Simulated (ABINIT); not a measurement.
# CuCl (R3m): G0W0 with ABINIT, start to end, part 2 of 3

Wanted: ground state, empty states, screening and self-energy for CuCl (R3m).

ABINIT 10.8.3; LDA and many-body steps on it, plane waves. Known limits of the many-body steps: not at the basis limit; d shell near the gap, gap tends to lie low; coarse k mesh.

So far. Step 2 (Ground state): The gap is direct, at Γ.

In doubt: a PseudoDojo file used here is known to give poor structures and forces, which bears on pressures, cells, forces and phonons.

**3. Bands along the symmetry lines**

Level of this step: DFT, LDA, plane waves, norm-conserving pseudopotentials (ABINIT).

The cheap functional maps the bands first; the places of the edges decide which points the dearer methods must see.

run.abi reads:

```
acell 3*1.0 Angstrom
rprim 
  1.917158992637 1.106872260478 3.068559507900
  -1.917158992637 1.106872260478 3.068559507900
  -0.000000000000 -2.213744520957 3.068559507900
ntypat 2
znucl 29 17
natom 2
typat 1 2
xred 
  0.987294000000 0.987294000000 0.987294000000
  0.245706000000 0.245706000000 0.245706000000
pp_dirpath "pseudos"
pseudos "Cu.upf, Cl.upf"
ecut 38
iscf -2
irdden 1
kptopt 0
nkpt 59
kpt 
  0.00000000 0.00000000 0.00000000
  0.06250000 0.06250000 0.06250000
  0.12500000 0.12500000 0.12500000
  0.18750000 0.18750000 0.18750000
  0.25000000 0.25000000 0.25000000
  0.31250000 0.31250000 0.31250000
  0.37500000 0.37500000 0.37500000
  0.43750000 0.43750000 0.43750000
  0.50000000 0.50000000 0.50000000
  0.53082379 0.46917621 0.50000000
  0.56164757 0.43835243 0.50000000
  0.59247136 0.40752864 0.50000000
  0.62329514 0.37670486 0.50000000
  0.65411893 0.34588107 0.50000000
  0.68494272 0.31505728 0.50000000
  0.71576650 0.28423350 0.50000000
  0.74659029 0.25340971 0.50000000
  0.50000000 -0.25340971 0.25340971
  0.50000000 -0.22173350 0.22173350
  0.50000000 -0.19005728 0.19005728
  0.50000000 -0.15838107 0.15838107
  0.50000000 -0.12670486 0.12670486
  0.50000000 -0.09502864 0.09502864
  0.50000000 -0.06335243 0.06335243
  0.50000000 -0.03167621 0.03167621
  0.50000000 0.00000000 0.00000000
  0.43750000 0.00000000 0.00000000
  0.37500000 0.00000000 0.00000000
  0.31250000 0.00000000 0.00000000
  0.25000000 0.00000000 0.00000000
  0.18750000 0.00000000 0.00000000
  0.12500000 0.00000000 0.00000000
  0.06250000 0.00000000 0.00000000
  0.00000000 0.00000000 0.00000000
  0.04708811 -0.04708811 0.00000000
  0.09417621 -0.09417621 0.00000000
  0.14126432 -0.14126432 0.00000000
  0.18835242 -0.18835242 0.00000000
  0.23544053 -0.23544053 0.00000000
  0.28252864 -0.28252864 0.00000000
  0.32961674 -0.32961674 0.00000000
  0.37670485 -0.37670485 0.00000000
  0.62329515 0.00000000 0.37670485
  0.60788326 0.00000000 0.39211674
  0.59247136 0.00000000 0.40752864
  0.57705947 0.00000000 0.42294053
  0.56164758 0.00000000 0.43835242
  0.54623568 0.00000000 0.45376432
  0.53082379 0.00000000 0.46917621
  0.51541189 0.00000000 0.48458811
  0.50000000 0.00000000 0.50000000
  0.43750000 0.00000000 0.43750000
  0.37500000 0.00000000 0.37500000
  0.31250000 0.00000000 0.31250000
  0.25000000 0.00000000 0.25000000
  0.18750000 0.00000000 0.18750000
  0.12500000 0.00000000 0.12500000
  0.06250000 0.00000000 0.06250000
  0.00000000 0.00000000 0.00000000
istwfk *1
nband 20
nbdbuf 2
tolwfr 1e-08
nstep 40
prtwf 0
prtvol 0
indata_prefix "in"
outdata_prefix "out"
tmpdata_prefix "tmp"
```

Command:

```bash
> OMP_NUM_THREADS=1 mpirun -n 8 abinit run.abi > log
```

Numbers of over 12 decimals in the logs are rounded to 6 here.

The program printed:

```text
.Version 10.8.3 of ABINIT. v10.8.2 released Aug 2026.

 Symmetries : space group R3 m (#160); Bravais hR (rhombohedral)
[... echo of the input left out ...]
== DATASET  1 ==================================================================
-   mpi_nproc: 8, omp_nthreads: 1 (-1 if OMP is not activated)

--- !DatasetInfo
iteration_state: {dtset: 1, }
dimensions: {natom: 2, nkpt: 59, mband: 20, nsppol: 1, nspinor: 1, nspden: 1, mpw: 2970, }
cutoff_energies: {ecut:  38.0, pawecutdg:  -1.0, }
electrons: {nelect:   2.60000000E+01, charge:   0.00000000E+00, occopt:   1.00000000E+00, tsmear:   1.00000000E-02, }

 Real(R)+Recip(G) space primitive vectors, cartesian coordinates (Bohr,Bohr^-1):
 R(1)=  3.6229054  2.0916854  5.7987371  G(1)=  0.1380108  0.0796806  0.0574838
 R(2)= -3.6229054  2.0916854  5.7987371  G(2)= -0.1380108  0.0796806  0.0574838
 R(3)=  0.0000000 -4.1833709  5.7987371  G(3)=  0.0000000 -0.1593611  0.0574838
 Unit cell volume ucvol=  2.6365623E+02 bohr^3
 Angles (23,13,12)=  6.08862747E+01  6.08862747E+01  6.08862747E+01 degrees

 getcut: wavevector=  0.0000  0.0000  0.0000  ngfft=  40  40  40
         ecut(hartree)=     38.000   => boxcut(ratio)=   2.01632

--- Pseudopotential description ------------------------------------------------
- Cu Generated using ONCVPSP code by D. R. Hamann
- 29.00000  19.00000  180309                  znucl, zion, pspdat
12 -1012 2 -1 1456                            pspcod,pspxc,lmax,lloc,mmax
     nproj     2     2     2
  pspatm : epsatm=   21.75811831
         --- l  ekb(1:nproj) -->
             0    4.991760   -0.405763
             1   -3.530089   -0.777937
             2   -6.934749   -2.529723
 pspatm: atomic psp has been read  and splines computed

- Cl Generated using ONCVPSP code by D. R. Hamann
- 17.00000   7.00000  180309                  znucl, zion, pspdat
12 -1012 2 -1 1016                            pspcod,pspxc,lmax,lloc,mmax
     nproj     2     2     2
  pspatm : epsatm=    8.88507506
         --- l  ekb(1:nproj) -->
[...]
pspatm: atomic psp has been read  and splines computed

--------------------------------------------------------------------------------

================================================================================
 prteigrs : about to open file out_EIG
 Non-SCF case, kpt    1 (  0.00000  0.00000  0.00000), residuals and eigenvalues=
  7.84E-09  2.80E-09  7.05E-09  2.62E-09  6.86E-09  3.56E-09  1.00E-08  3.27E-09
  2.08E-09  2.71E-09  8.38E-09  4.84E-09  4.04E-09  8.70E-09  2.16E-09  3.23E-09
  2.78E-09  7.61E-09  1.71E-06  4.39E-09
 -3.9035E+00 -2.3549E+00 -2.3549E+00 -2.3543E+00 -4.6803E-01 -3.0100E-02
 -3.0100E-02 -2.0949E-02  9.4788E-02  9.4788E-02  1.4990E-01  1.5429E-01
  1.5429E-01  1.6882E-01  3.9183E-01  3.9183E-01  4.0356E-01  5.7511E-01
  5.7511E-01  6.1255E-01
 Non-SCF case, kpt    2 (  0.06250  0.06250  0.06250), residuals and eigenvalues=
[...]
5.6834E-01  6.2142E-01
 Non-SCF case, kpt    3 (  0.12500  0.12500  0.12500), residuals and eigenvalues=
[...]
7.97E-09  6.97E-09  3.02E-07  9.28E-06
[...]
5.5546E-01  6.2901E-01
[...]
Non-SCF case, kpt   58 (  0.06250  0.00000  0.06250), residuals and eigenvalues=
[...]
5.7631E-01  6.2483E-01
 Non-SCF case, kpt   59 (  0.00000  0.00000  0.00000), residuals and eigenvalues=
[...]
-3.0100E-02 -2.0949E-02  9.4788E-02  9.4788E-02  1.4990E-01  1.5429E-01
  1.5429E-01  1.6882E-01  3.9183E-01  3.9183E-01  4.0356E-01  5.7511E-01
  5.7511E-01  6.1255E-01

--- !ResultsGS
iteration_state: {dtset: 1, }
comment   : Summary of ground state results
lattice_vectors:
- [  3.6229054,   2.0916854,   5.7987371, ]
- [ -3.6229054,   2.0916854,   5.7987371, ]
- [ -0.0000000,  -4.1833709,   5.7987371, ]
lattice_lengths: [   7.15024,    7.15024,    7.15024, ]
lattice_angles: [ 60.886,  60.886,  60.886, ] # degrees, (23, 13, 12)
lattice_volume:   2.6365623E+02
convergence: {deltae:  0.000E+00, res2:  0.000E+00, residm:  9.995E-09, diffor:  0.000E+00, }
etotal    :  -2.05884412E+02
entropy   :   0.00000000E+00
fermie    :   1.54294507E-01
cartesian_stress_tensor: null
pressure_GPa: null
xred      :
- [  9.8729E-01,   9.8729E-01,   9.8729E-01, Cu]
- [  2.4571E-01,   2.4571E-01,   2.4571E-01, Cl]
cartesian_forces: null
force_length_stats: {min: null, max: null, mean: null, }

 Integrated electronic density in atomic spheres:
 ------------------------------------------------
 Atom  Sphere_radius  Integrated_density
[...]
================================================================================

 ----iterations are completed or convergence reached----

 Mean square residual over all n,k,spin=   50.754E-10; max=  99.951E-10
 reduced coordinates (array xred) for    2 atoms
       0.987294000000      0.987294000000      0.987294000000
       0.245706000000      0.245706000000      0.245706000000

 cartesian coordinates (angstrom) at end:
[...]
length scales=  1.889726125908  1.889726125908  1.889726125908 bohr
              =  1.000000000000  1.000000000000  1.000000000000 angstroms
 prteigrs : about to open file out_EIG
 Eigenvalues (hartree) for nkpt=  59  k points:
 kpt#   1, nband= 20, wtk=  1.00000, kpt=  0.0000  0.0000  0.0000 (reduced coord)
[...]
kpt#   2, nband= 20, wtk=  1.00000, kpt=  0.0625  0.0625  0.0625 (reduced coord)
[...]
kpt#   3, nband= 20, wtk=  1.00000, kpt=  0.1250  0.1250  0.1250 (reduced coord)
[...]
kpt#  58, nband= 20, wtk=  1.00000, kpt=  0.0625  0.0000  0.0625 (reduced coord)
[...]
0.40480    0.55677    0.57631    0.62483
 kpt#  59, nband= 20, wtk=  1.00000, kpt=  0.0000  0.0000  0.0000 (reduced coord)
  -3.90346   -2.35487   -2.35487   -2.35434   -0.46803   -0.03010   -0.03010   -0.02095
   0.09479    0.09479    0.14990    0.15429    0.15429    0.16882    0.39183    0.39183
   0.40356    0.57511    0.57511    0.61255

== END DATASET(S) ==============================================================
================================================================================

 -outvars: echo values of variables after computation  --------
            nband          20
             nkpt          59
          spgroup         160
 [... the other variables as echoed above ...]

 Calculation completed.
```

The job ended after 11 s (8 MPI ranks of Arm Neoverse V1, shared host; peak memory 0.51 GiB).

This step gave:

| Item | Value |
| --- | --- |
| gap | 0.3954 eV |
| k of the valence top | 0, 0, 0 |
| k of the conduction bottom | 0, 0, 0 |
| least direct gap | 0.3954 eV |

The gap is 0.395 eV, as in the run before at this level.

The electronic bands at the labelled points (eV, zero at the top of the highest filled band):

| point | band 10 | band 11 | band 12 | band 13 | band 14 | band 15 | band 16 | band 17 |
| --- | --- | --- | --- | --- | --- | --- | --- | --- |
| Γ | -1.62 | -0.12 | 0.00 | 0.00 | 0.40 | 6.46 | 6.46 | 6.78 |
| T | -1.53 | -1.41 | -0.54 | -0.54 | 2.60 | 6.75 | 6.82 | 6.82 |
| H2 | -1.72 | -1.44 | -1.23 | -0.88 | 4.90 | 5.19 | 7.21 | 7.68 |
| jump to H0 | -1.72 | -1.44 | -1.23 | -0.88 | 4.90 | 5.19 | 7.21 | 7.68 |
| L | -1.55 | -1.49 | -0.71 | -0.60 | 2.79 | 6.67 | 6.99 | 7.17 |
| Γ | -1.62 | -0.12 | 0.00 | 0.00 | 0.40 | 6.46 | 6.46 | 6.78 |
| S0 | -1.55 | -1.48 | -1.15 | -0.98 | 4.16 | 4.95 | 7.93 | 9.12 |
| jump to S2 | -1.55 | -1.48 | -1.15 | -0.98 | 4.16 | 4.95 | 7.93 | 9.12 |
| F | -1.50 | -1.43 | -1.22 | -1.20 | 3.25 | 4.36 | 8.60 | 10.88 |
| Γ | -1.62 | -0.12 | 0.00 | 0.00 | 0.40 | 6.46 | 6.46 | 6.78 |

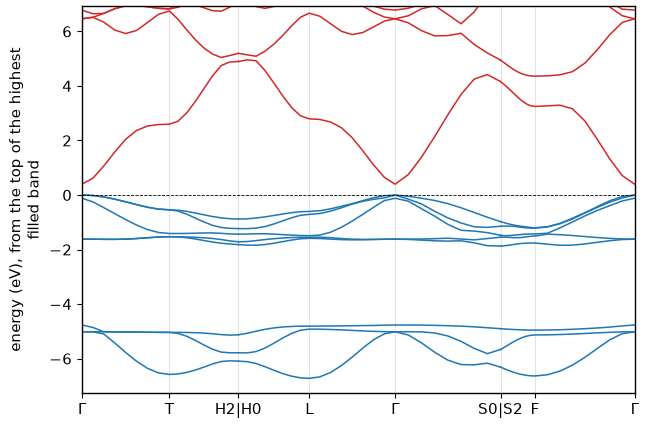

Electronic bands along the path; lines of filled and empty bands in two colours.

**4. Empty states on the mesh, 4×4×4 mesh, 39 bands**

The sums over transitions need many empty states on a uniform mesh; this step solves for them.

run.abi reads:

```
acell 3*1.0 Angstrom
rprim 
  1.917158992637 1.106872260478 3.068559507900
  -1.917158992637 1.106872260478 3.068559507900
  -0.000000000000 -2.213744520957 3.068559507900
ntypat 2
znucl 29 17
natom 2
typat 1 2
xred 
  0.987294000000 0.987294000000 0.987294000000
  0.245706000000 0.245706000000 0.245706000000
pp_dirpath "pseudos"
pseudos "Cu.upf, Cl.upf"
ecut 38
ngkpt 4 4 4
nshiftk 1
shiftk 0 0 0
kptopt 1
chksymbreak 0
iscf -2
irdden 1
istwfk *1
nband 39
nbdbuf 4
tolwfr 1e-09
nstep 60
prtvol 0
indata_prefix "in"
outdata_prefix "out"
tmpdata_prefix "tmp"
```

The program printed:

```text
.Version 10.8.3 of ABINIT. v10.8.2 released Aug 2026.

 Symmetries : space group R3 m (#160); Bravais hR (rhombohedral)
[... echo of the input left out ...]
== DATASET  1 ==================================================================
-   mpi_nproc: 8, omp_nthreads: 1 (-1 if OMP is not activated)
-    --> not optimal distribution: autoparal keyword recommended in input file <--

--- !DatasetInfo
iteration_state: {dtset: 1, }
dimensions: {natom: 2, nkpt: 13, mband: 39, nsppol: 1, nspinor: 1, nspden: 1, mpw: 2970, }
cutoff_energies: {ecut:  38.0, pawecutdg:  -1.0, }
electrons: {nelect:   2.60000000E+01, charge:   0.00000000E+00, occopt:   1.00000000E+00, tsmear:   1.00000000E-02, }

 Real(R)+Recip(G) space primitive vectors, cartesian coordinates (Bohr,Bohr^-1):
 R(1)=  3.6229054  2.0916854  5.7987371  G(1)=  0.1380108  0.0796806  0.0574838
 R(2)= -3.6229054  2.0916854  5.7987371  G(2)= -0.1380108  0.0796806  0.0574838
 R(3)=  0.0000000 -4.1833709  5.7987371  G(3)=  0.0000000 -0.1593611  0.0574838
 Unit cell volume ucvol=  2.6365623E+02 bohr^3
 Angles (23,13,12)=  6.08862747E+01  6.08862747E+01  6.08862747E+01 degrees

 getcut: wavevector=  0.0000  0.0000  0.0000  ngfft=  40  40  40
         ecut(hartree)=     38.000   => boxcut(ratio)=   2.01632

--- Pseudopotential description ------------------------------------------------
- Cu Generated using ONCVPSP code by D. R. Hamann
- 29.00000  19.00000  180309                  znucl, zion, pspdat
12 -1012 2 -1 1456                            pspcod,pspxc,lmax,lloc,mmax
     nproj     2     2     2
  pspatm : epsatm=   21.75811831
         --- l  ekb(1:nproj) -->
             0    4.991760   -0.405763
             1   -3.530089   -0.777937
             2   -6.934749   -2.529723
 pspatm: atomic psp has been read  and splines computed

- Cl Generated using ONCVPSP code by D. R. Hamann
- 17.00000   7.00000  180309                  znucl, zion, pspdat
12 -1012 2 -1 1016                            pspcod,pspxc,lmax,lloc,mmax
     nproj     2     2     2
  pspatm : epsatm=    8.88507506
         --- l  ekb(1:nproj) -->
[...]
pspatm: atomic psp has been read  and splines computed

--------------------------------------------------------------------------------

================================================================================
 prteigrs : about to open file out_EIG
 Non-SCF case, kpt    1 (  0.00000  0.00000  0.00000), residuals and eigenvalues=
  2.13E-10  4.26E-10  4.67E-10  2.82E-10  5.72E-10  3.79E-10  9.73E-10  1.79E-10
  7.94E-10  4.85E-10  2.02E-10  6.99E-10  3.54E-10  5.96E-10  4.24E-10  2.34E-10
  4.14E-10  3.53E-10  1.87E-10  5.60E-10  4.18E-10  5.94E-10  9.97E-10  3.01E-10
[...]
4.68E-10  7.17E-10  9.46E-10  8.81E-07  4.58E-06  1.43E-04  7.92E-04
 -3.9035E+00 -2.3549E+00 -2.3549E+00 -2.3543E+00 -4.6803E-01 -3.0100E-02
 -3.0100E-02 -2.0949E-02  9.4788E-02  9.4788E-02  1.4990E-01  1.5429E-01
  1.5429E-01  1.6882E-01  3.9183E-01  3.9183E-01  4.0356E-01  5.7511E-01
  5.7511E-01  6.1255E-01  6.8427E-01  6.8550E-01  6.8550E-01  7.8205E-01
  1.0285E+00  1.0285E+00  1.0357E+00  1.1066E+00  1.1066E+00  1.1333E+00
  1.1816E+00  1.1816E+00  1.3151E+00  1.3453E+00  1.3453E+00  1.5484E+00
[...]
prteigrs : prtvol=0 or 1, do not print more k-points.

--- !ResultsGS
iteration_state: {dtset: 1, }
comment   : Summary of ground state results
lattice_vectors:
- [  3.6229054,   2.0916854,   5.7987371, ]
- [ -3.6229054,   2.0916854,   5.7987371, ]
- [ -0.0000000,  -4.1833709,   5.7987371, ]
lattice_lengths: [   7.15024,    7.15024,    7.15024, ]
lattice_angles: [ 60.886,  60.886,  60.886, ] # degrees, (23, 13, 12)
lattice_volume:   2.6365623E+02
convergence: {deltae:  0.000E+00, res2:  0.000E+00, residm:  9.967E-10, diffor:  0.000E+00, }
etotal    :  -2.05884412E+02
entropy   :   0.00000000E+00
fermie    :   1.54294507E-01
cartesian_stress_tensor: null
pressure_GPa: null
xred      :
- [  9.8729E-01,   9.8729E-01,   9.8729E-01, Cu]
- [  2.4571E-01,   2.4571E-01,   2.4571E-01, Cl]
cartesian_forces: null
force_length_stats: {min: null, max: null, mean: null, }

 Integrated electronic density in atomic spheres:
 ------------------------------------------------
 Atom  Sphere_radius  Integrated_density
[...]
================================================================================

 ----iterations are completed or convergence reached----

 Mean square residual over all n,k,spin=   45.299E-11; max=  99.666E-11
 reduced coordinates (array xred) for    2 atoms
       0.987294000000      0.987294000000      0.987294000000
       0.245706000000      0.245706000000      0.245706000000

 cartesian coordinates (angstrom) at end:
    1      0.000000    -9.9e-13     9.088711
    2      0.000000    -2.5e-13     2.261890
 length scales=  1.889726125908  1.889726125908  1.889726125908 bohr
              =  1.000000000000  1.000000000000  1.000000000000 angstroms
 prteigrs : about to open file out_EIG
 Eigenvalues (hartree) for nkpt=  13  k points:
 kpt#   1, nband= 39, wtk=  0.01563, kpt=  0.0000  0.0000  0.0000 (reduced coord)
[...]
0.40356    0.57511    0.57511    0.61255    0.68427    0.68550    0.68550    0.78205
   1.02854    1.02854    1.03572    1.10664    1.10664    1.13330    1.18160    1.18160
   1.31507    1.34529    1.34529    1.54843    1.61253    1.61261    1.71614
 prteigrs : prtvol=0 or 1, do not print more k-points.

== END DATASET(S) ==============================================================
================================================================================

 -outvars: echo values of variables after computation  --------
            nband          39
             nkpt          13
          spgroup         160
 [... the other variables as echoed above ...]

 Calculation completed.
```

The job ended after 6.4 s (8 MPI ranks; peak memory 0.48 GiB).

This step gave:

- gap: 0.3954 eV
- k of the valence top: 0, 0, 0
- k of the conduction bottom: 0, 0, 0
- least direct gap: 0.3954 eV
- k points computed: 13
- lowest point of the top converged band, above the valence top: 31.09 eV

On this mesh the gap is 0.395 eV.

**5. Screening, 4×4×4 mesh, 35 bands, screening to 87.1 eV**

The RPA dielectric matrix is built and inverted for each q.

This step: RPA screening on LDA, plane waves, norm-conserving pseudopotentials.

run.abi: that of step 4 with these lines changed.

```diff
@@ -20,10 +20,11 @@
 chksymbreak 0
-iscf -2
-irdden 1
 istwfk *1
-nband 39
-nbdbuf 4
-tolwfr 1e-09
-nstep 60
-prtvol 0
+occopt 1
+irdwfk 1
+optdriver 3
+nband 35
+ecuteps 3.2
+inclvkb 2
+awtr 1
+symchi 1
 indata_prefix "in"
```

The program printed:

```text
.Version 10.8.3 of ABINIT. v10.8.2 released Aug 2026.

 Symmetries : space group R3 m (#160); Bravais hR (rhombohedral)
[... echo of the input left out ...]
== DATASET  1 ==================================================================
-   mpi_nproc: 8, omp_nthreads: 1 (-1 if OMP is not activated)

--- !DatasetInfo
iteration_state: {dtset: 1, }
dimensions: {natom: 2, nkpt: 13, mband: 35, nsppol: 1, nspinor: 1, nspden: 1, mpw: 2970, }
cutoff_energies: {ecut:  38.0, pawecutdg:  -1.0, }
electrons: {nelect:   2.60000000E+01, charge:   0.00000000E+00, occopt:   1.00000000E+00, tsmear:   1.00000000E-02, }

 SCREENING: Calculation of the susceptibility and dielectric matrices

 Based on a program developped by R.W. Godby, V. Olevano, G. Onida, and L. Reining.
 Incorporated in ABINIT by V. Olevano, G.-M. Rignanese, and M. Torrent.
.Using double precision arithmetic ; gwpc =  8

[... cell and pseudopotentials left out ...]
--------------------------------------------------------------------------------

 ==== K-mesh for the wavefunctions ====
 Number of points in the irreducible wedge :    13
[... list of points left out ...]
 Together with  6 symmetry operations and time-reversal symmetry
 yields    64 points in the full Brillouin Zone.

 ==== Q-mesh for the screening function ====
 Number of points in the irreducible wedge :    13
[... list of points left out ...]
 Together with  6 symmetry operations and time-reversal symmetry
 yields    64 points in the full Brillouin Zone.

 setmesh: FFT mesh size selected  =    25x   25x   25
          total number of points  =        15625

 vcoul_init : cutoff-mode = AUXILIARY_FUNCTION
 q-points for optical limit:   1
     1)      0.000010    0.000020    0.000030

- screening: taking advantage of time-reversal symmetry
- Maximum band index for partially occupied states nbvw = 13
- Remaining bands to be divided among processors   nbcw = 22
- Number of bands treated by each node ~2

 Number of electrons calculated from density =   26.0000; Expected =   26.0000
 average of density, n =  0.098613
 r_s =    1.3427
 omega_plasma =   30.2917 [eV]

 calculating chi0 at frequencies [eV] :
  1    0.000000E+00    0.000000E+00
  2    0.000000E+00    3.029167E+01

--------------------------------------------------------------------------------
  q-point number  1        q = ( 0.000000, 0.000000, 0.000000) [r.l.u.]
--------------------------------------------------------------------------------
[... chi0 elements left out ...]
 For q-point:  0.000010 0.000020 0.000030
  dielectric constant =  23.8538
  dielectric constant without local fields =  24.2968

  Average fulfillment of the sum rule on Im[epsilon] for q-point    1 :     22.67  [%]
[... wings left out ...]
  q-point number  2        q = ( 0.250000, 0.000000, 0.000000) [r.l.u.]
--------------------------------------------------------------------------------
[... chi0 elements left out ...]
  Average fulfillment of the sum rule on Im[epsilon] for q-point    2 :     33.68  [%]

 [... 11 further q-points ...]
```

It took 6.3 s on 8 MPI ranks; peak memory 0.99 GiB.

This step gave:

```yaml
eps_infinity_with_local_fields_on_this_mesh_along_the_program_s_q_direction: 23.85
the_same_without_local_fields: 24.30
plasma_frequency: 30.29 eV
plane_waves_in_the_screening_matrix: 65
```

Local fields lower ε∞ by 2 %. On a Γ-centred mesh this coarse the value itself is usually too large, while a short band sum pulls it down.

[end of part 2 of 3]

[Paths, hosts, dates, memory and timing lines, banners, echoed tables and standing remarks are left out of the program output.]

[Logs are printed without paths, hosts, clocks, repeated set-up lines and the standing remarks that a program may print on its own settings, such as how far it seeks lower states.]

[Runs of the session that timed out or met a known fault of the program may be left out.]

[Hosts, paths, dates, database ids (printed as entryN), source tags and the programs' standing remarks are cut or masked in the printed files.]

[G0W0 gaps are taken among the corrected bands and points alone; a level outside them can change the order at an edge.]

[Where the unnamed code stands beside ABINIT at settings called matched, ABINIT's density can come from a denser mesh and the files from another edition; pairs whose starting gaps differed by over 0.03 eV were left out, so agreement reads better than it is.]
